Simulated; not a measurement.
## Run report: Gd, single-point calculation (part 1 of 2)

System: Gd (Fm-3m, 4 atoms in the cell).
Method: DFT, PBE, PAW with the program's default frozen-core files, scalar-relativistic, spin-polarised.

The structure derives from a Materials Project entry. It belongs to a series of runs on one base structure; here: moments start ++--, PAW files. Figures and captions count atoms from 1; the log counts them from 0 in places.

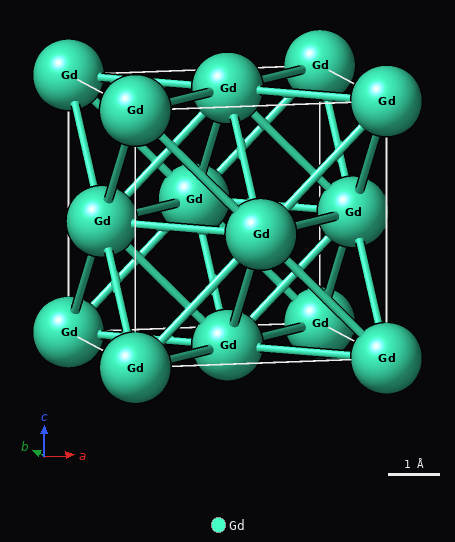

Fig. 1: The structure as given in the input (ball-and-stick view of the cell of the calculation, seen slightly off an axis). Near neighbours in the crystal (not all of them lie inside the picture): Gd has 12 Gd at 3.66 Å.

## Input file
```yaml
crystal:
  lattice:
    - [5.171638171, 0.0, 0.0]
    - [0.0, 5.171638171, 0.0]
    - [0.0, 0.0, 5.171638171]
  atoms:
    - { symbol: Gd, position: [0.0, 0.0, 0.0], spin: 7.0 }
    - { symbol: Gd, position: [0.5, 0.5, 0.0], spin: 7.0 }
    - { symbol: Gd, position: [0.5, 0.0, 0.5], spin: -7.0 }
    - { symbol: Gd, position: [0.0, 0.5, 0.5], spin: -7.0 }
magnetization:
  spin_polarized: true
kpoints:
  mp_grid: { grid: [6, 6, 6] }
scf:
  occupations: { method: fermi_dirac, width: 0.05 }
hamiltonian:
  xc: pbe
  pseudopotentials: { kind: paw }
output:
  forces: true
  stress: true
  eigenvalues: true
  populations: true
  write_density: true
  write_potential: true
  elf: true
  volumetric_format: npy
```

Run on 2 threads of AMD EPYC (Zen 5), 64 GiB of memory available, shared host.

Run as:
```bash
dft run input.yaml --threads 2 --pin off --max-ram 6144MiB --backend cpu --events-out ev --progress --plain --runs-dir out
```

## The program's output
```
Gd: projections on atomic orbitals take those of the free atom [Kr 4d10] 4f7 5s2 5p6 5d1 6s2, of charge +0.00 (hamiltonian.pseudopotentials.projection_atoms); the dataset's partial waves leave at most 2.5e-4 of an orbital's norm unspanned inside its sphere
Engine: dft, x86_64-unknown-linux-gnu
Pseudopotentials: kind: paw
Pseudopotential: Gd, paw, valence charge 18, recommended cutoff 420 eV (normal), Gd.paw
Functional definition: PBE
  parameter kappa = 0.804
  parameter beta = 0.06672455060314922
  exchange = pbe_x(kappa = kappa, mu = beta*pi^2/3)
  correlation = pbe_c(beta = beta)
Crystal: 4 atoms, lattice volume = 138.320 Å³
Basis set: ecut = 420 eV, 2721 PW (Γ), exchange–correlation on 72×72×72 points (8 copies of the dense FFT grid, shifted against one another)
Bands: 60, of which v1, the nominal top of the filled ones, is band 36 counted from 1 (35 counted from 0)
Symmetry: 32 space group operations
Space group: P4/mmm (ITA 123), of the structure as read, at distance tolerance 5.2e-5 Å
Magnetic group: BNS 123.350 (UNI 1010), of the structure as read, at distance tolerance 5.2e-5 Å
k-points: 40 of 216
Non-local potential: Gd, projectors of the file, l = 0: 3, l = 1: 2, l = 2: 2, l = 3: 3
PAW form: soft (Blöchl's): semilocal exchange-correlation on the pseudo side does not see the compensation charge
PAW one-centre angular grid: Gd, 590 points (default); XC on 64 Gauss nodes
Initial density: superposition of atomic densities (chi_scale 0.1, normalization cell)
Starting moments: Σ|m| = 28 μB on 4 of 4 sites
Starting magnetic order: antiferromagnet; a translation exchanges its spin sublattices: spin-degenerate at every k-point
Initial wavefunctions: pseudopotential atomic-orbital guess
Functional: x = pbe(κ = 0.804, μ = 0.2195149727645171), c = pbe(β = 0.06672455060314922)
iter 1 solved again at ethr=8.46e-4 eV; its pass at ethr=3.10e-3 eV (dr2=6.09e-1 eV) is discarded
SCF iter   1: F=—  HF=-37327.954102 eV  |F-HF|=—  |Δ(HF+E_count)|=         —  Δρ=2.00e-2 (↑2.00e-2 ↓2.00e-2)  dr2=6.10e-1  dr2_m=3.68e-1  M=0.000 μB ∫|m|=28.196 μB  β_m=0.30  ethr=8.46e-4  ⟨swp⟩=2.0  Hψ=10933  notcnv=0
Mixer restart at iter 1: flushing history
preconditioner: auto → Kerker (q_TF=auto, 2.447 Å⁻¹)  [metal: Δε(μ)=0.008 eV  Ē_g=11.029 eV  σ=0.050 eV  W_gap=0.04  n_scr=32 (ndim 8)  ℏωp=25.3 eV  f_vac=0.000  D(μ)=13.77/eV (n_scr^D=178)]
spin=Collinear: Kerker preconditioning applied to the charge; magnetization (m = ρ↑ − ρ↓) channel mixes plain (no charge-response kernel on spin).
SCF iter   2: F=—  HF=-37328.191334 eV  |F-HF|=—  |Δ(HF+E_count)|=   2.37e-1  Δρ=1.70e-2 (↑1.70e-2 ↓1.70e-2)  dr2=4.73e-1  dr2_m=2.61e-1  M=0.000 μB ∫|m|=28.332 μB  β_m=0.40  ethr=8.46e-4  ⟨swp⟩=2.0  Hψ=2823  notcnv=0  defer=1
SCF iter   3: F=—  HF=-37328.694163 eV  |F-HF|=—  |Δ(HF+E_count)|=   5.03e-1  Δρ=7.11e-3 (↑7.11e-3 ↓7.11e-3)  dr2=1.16e-1  dr2_m=4.12e-2  M=0.000 μB ∫|m|=28.835 μB  β_m=0.70  ethr=6.57e-4  ⟨swp⟩=3.0  Hψ=5442  notcnv=0  defer=76
SCF iter   4: F=—  HF=-37328.805602 eV  |F-HF|=—  |Δ(HF+E_count)|=   1.11e-1  Δρ=1.15e-3 (↑1.15e-3 ↓1.15e-3)  dr2=3.06e-3  dr2_m=4.15e-4  M=0.000 μB ∫|m|=29.180 μB  β_m=0.70  ethr=1.62e-4  ⟨swp⟩=3.1  Hψ=5708  notcnv=0  defer=73
SCF iter   5: F=—  HF=-37328.806272 eV  |F-HF|=—  |Δ(HF+E_count)|=   6.71e-4  Δρ=4.06e-4 (↑4.06e-4 ↓4.06e-4)  dr2=1.02e-3  dr2_m=6.04e-5  M=0.000 μB ∫|m|=29.212 μB  β_m=0.63  ethr=4.26e-6  ⟨swp⟩=2.7  Hψ=4518  notcnv=0  defer=71
SCF iter   6: F=—  HF=-37328.805872 eV  |F-HF|=—  |Δ(HF+E_count)|=   4.00e-4  Δρ=1.60e-4 (↑1.60e-4 ↓1.60e-4)  dr2=1.20e-4  dr2_m=4.02e-6  M=0.000 μB ∫|m|=29.212 μB  β_m=0.81  ethr=1.41e-6  ⟨swp⟩=2.0  Hψ=4489  notcnv=0  defer=71
SCF iter   7: F=—  HF=-37328.805893 eV  |F-HF|=—  |Δ(HF+E_count)|=   2.13e-5  Δρ=4.30e-5 (↑4.30e-5 ↓4.30e-5)  dr2=8.05e-6  dr2_m=8.56e-7  M=0.000 μB ∫|m|=29.214 μB  β_m=0.90  ethr=1.67e-7  ⟨swp⟩=2.1  Hψ=2787  notcnv=0  defer=71
SCF iter   8: F=—  HF=-37328.805944 eV  |F-HF|=—  |Δ(HF+E_count)|=   5.03e-5  Δρ=1.08e-5 (↑1.08e-5 ↓1.08e-5)  dr2=4.81e-7  dr2_m=3.52e-8  M=0.000 μB ∫|m|=29.215 μB  β_m=0.95  ethr=1.12e-8  ⟨swp⟩=2.0  Hψ=3580  notcnv=0  defer=71
SCF iter   9: F=—  HF=-37328.805944 eV  |F-HF|=—  |Δ(HF+E_count)|=   4.21e-7  Δρ=2.52e-6 (↑2.52e-6 ↓2.52e-6)  dr2=1.83e-8  dr2_m=2.44e-9  M=0.000 μB ∫|m|=29.215 μB  β_m=0.98  ethr=6.69e-10  ⟨swp⟩=2.0  Hψ=3716  notcnv=0  defer=71
SCF iter  10: F=-37328.805944 eV  HF=-37328.805944 eV  |F-HF|=2.84e-10  |Δ(HF+E_count)|=   5.40e-8  Δρ=4.74e-7 (↑4.74e-7 ↓4.74e-7)  dr2=1.19e-9  dr2_m=6.78e-11  M=0.000 μB ∫|m|=29.215 μB  ethr=2.55e-11  ⟨swp⟩=13.6  Hψ=15244  notcnv=0
SCF 1 converged in 10 iterations: F = -37328.805944 eV  dr2 = 1.19e-9
  greatest PAW one-centre occupation: 1.000 electrons in one spin orbital (limit 2), on the Gd atom at site 3 (counted from 0), in its partial waves of l = 0
```

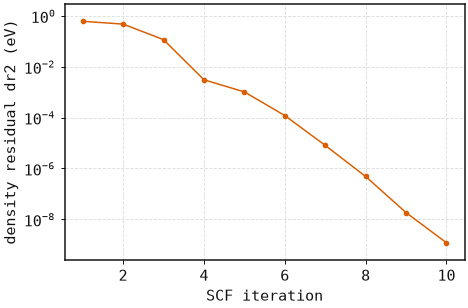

Fig. 2: Convergence of the self-consistent field: density residual dr2 against the SCF iteration. The residual falls at every step.

```
SCF converged after 10 iterations
Magnetization: 0.0000 μB (36.0000 up, 36.0000 down)
Absolute magnetization: 29.2152 μB (∫|ρ↑−ρ↓|, with the PAW one-centre terms)
Spin contamination: 14.2313 ħ² per cell (⟨S²⟩ above its minimum at these occupations)
Per-site moments (μB) at R_I (Å): [(7.194156217942358, 1.5084714234798837), (7.1941562179423535, 1.5084714234798837), (-7.1941562179423535, 1.5084714234798837), (-7.194156217942358, 1.5084714234798837)]
Free energy (F): -37328.805944 eV
Harris-Foulkes:  -37328.805944 eV  (|F-HF|=2.84e-10)
Internal energy: -37328.734485 eV  (E = F + TS)
E sigma→0 (E₀):  -37328.770215 eV
Entropy (-TS):   -0.071459 eV (-17.865 meV/atom)
Fermi energy:    11.594718 eV
--- Per-component energies (eV) ---
  E_band       = -168.586795
  E_kinetic    = 1602.763067
  E_local      = -8678.953107  (includes V_loc(G=0)·N_el)
  E_nonlocal   = 1165.164370
  E_hartree    = 3583.633988
  E_xc         = -927.975664
  E_vxc        = -1005.075853  (∫ρ·V_xc dr)
  E_paw        = -25801.092420  (= ΣΔE_a)
  E_vpaw       = -419.750856  (= ΣTr[D̂ρ^β])
  E_aug_tail   = 0.000001  (compensation charges beyond the density's cutoff)
  E_ewald      = -8272.274721
  E_smearing   = -0.071459  (= −TS)
  E_closure    = 0.000000  (closes the sum)
  Σ components = -37328.805944   (vs F -37328.805944, Δ=0.00e0)
--- Forces (eV/Å), atoms counted from 1 ---
  atom   1  Gd     0.00000000     0.00000000     0.00000000
  atom   2  Gd     0.00000000    -0.00000000     0.00000000
  atom   3  Gd     0.00000000     0.00000000    -0.00000000
  atom   4  Gd     0.00000000     0.00000000    -0.00000000
  max |Σ_I F_I| component: 7.83e-29 eV/Å
--- Stress (GPa, compression-positive) ---
       -1.849487       0.000000       0.000000
       -0.000000      -1.849487       0.000000
        0.000000       0.000000      -1.663498
  P = ⅓ Tr σ = -1.7875 GPa (-17.875 kbar)
--- Band table (eV; the first three rows and the last of 80) ---
  k-point 0 ↑: bands = ["-33.5243", "-33.4896", "-30.3976", "-30.3546", "-11.0906", "-11.0906", "-11.0012", "-10.8949", "-10.7946", "-10.7946", "-8.7536", "-8.7536", "-8.6325", "-8.5902", "-8.4188", "-8.4188", "6.9834", "6.9834", "7.0011", "7.0017", "7.0149", "7.0176", "7.0176", "7.0301", "7.0366", "7.0366", "7.0382", "7.0382", "7.0437", "7.0599", "7.0841", "9.7808", "9.8928", "9.9854", "10.6847", "10.7357", "10.7357", "12.1022", "12.1343", "12.1692", "12.1692", "12.1753", "12.2007", "12.2007", "12.2251", "12.2251", "12.2720", "12.2741", "12.2825", "12.2902", "12.2902", "13.4574", "13.4574", "13.6506", "14.3892", "14.3892", "14.3965", "15.5327", "15.7223", "17.0392"]
  k-point 1 ↑: bands = ["-33.5242", "-33.4896", "-30.3977", "-30.3546", "-11.0875", "-11.0875", "-10.9945", "-10.8968", "-10.7934", "-10.7934", "-8.7589", "-8.7589", "-8.6489", "-8.5933", "-8.4208", "-8.4208", "6.9830", "6.9830", "6.9969", "6.9983", "7.0131", "7.0177", "7.0177", "7.0299", "7.0360", "7.0360", "7.0376", "7.0376", "7.0409", "7.0840", "7.3021", "9.9149", "9.9718", "10.2034", "10.7778", "10.8889", "10.8889", "12.1053", "12.1139", "12.1625", "12.1712", "12.1712", "12.1999", "12.1999", "12.2253", "12.2253", "12.2719", "12.2739", "12.2739", "12.2784", "12.2800", "13.4029", "13.6197", "13.6197", "13.9112", "13.9621", "13.9621", "15.3788", "15.6088", "16.3066"]
  k-point 2 ↑: bands = ["-33.5240", "-33.4895", "-30.3980", "-30.3545", "-11.0812", "-11.0812", "-10.9807", "-10.9007", "-10.7909", "-10.7909", "-8.7695", "-8.7695", "-8.6818", "-8.5996", "-8.4246", "-8.4246", "6.9823", "6.9823", "6.9894", "6.9926", "7.0094", "7.0176", "7.0176", "7.0294", "7.0349", "7.0349", "7.0360", "7.0366", "7.0366", "7.0839", "7.9721", "9.7271", "10.4283", "10.7752", "11.0065", "11.3137", "11.3137", "12.0061", "12.1038", "12.1712", "12.1810", "12.1810", "12.1959", "12.1959", "12.2263", "12.2263", "12.2503", "12.2503", "12.2704", "12.2716", "12.3040", "12.8628", "13.1152", "13.1152", "13.3630", "14.0667", "14.0667", "14.5564", "14.9535", "15.4598"]
  k-point 39 ↓: bands = ["-33.5065", "-33.5065", "-30.3760", "-30.3760", "-11.1417", "-11.1417", "-10.9660", "-10.9660", "-10.7606", "-10.7606", "-8.7845", "-8.7845", "-8.6094", "-8.6094", "-8.3890", "-8.3890", "6.9671", "6.9671", "7.0014", "7.0014", "7.0047", "7.0047", "7.0171", "7.0171", "7.0366", "7.0366", "7.0610", "7.0610", "7.0661", "7.0661", "9.5606", "9.5606", "9.7870", "9.7870", "12.0710", "12.0710", "12.0725", "12.0725", "12.1651", "12.1651", "12.1926", "12.1926", "12.2444", "12.2444", "12.2646", "12.2646", "12.3509", "12.3509", "12.8332", "12.8332", "12.9601", "12.9601", "13.0445", "13.0445", "13.1739", "13.1739", "13.3802", "13.3802", "13.7340", "13.7340"]
--- Löwdin populations: 4 sites ---
  site symbol       q [e]    m [muB]
     0     Gd     17.9655     7.3770
     1     Gd     17.9655     7.3770
     2     Gd     17.9655    -7.3770
     3     Gd     17.9655    -7.3770
  spilling = 0.001915 (of n_electrons = 72.000000)
```

Time and hardware: the run behind this (4 atoms in its input) took 9 s of wall time on 2 threads of AMD EPYC 9R45 (Zen 5). The machine was shared, so the time is rough. The program was a development build.
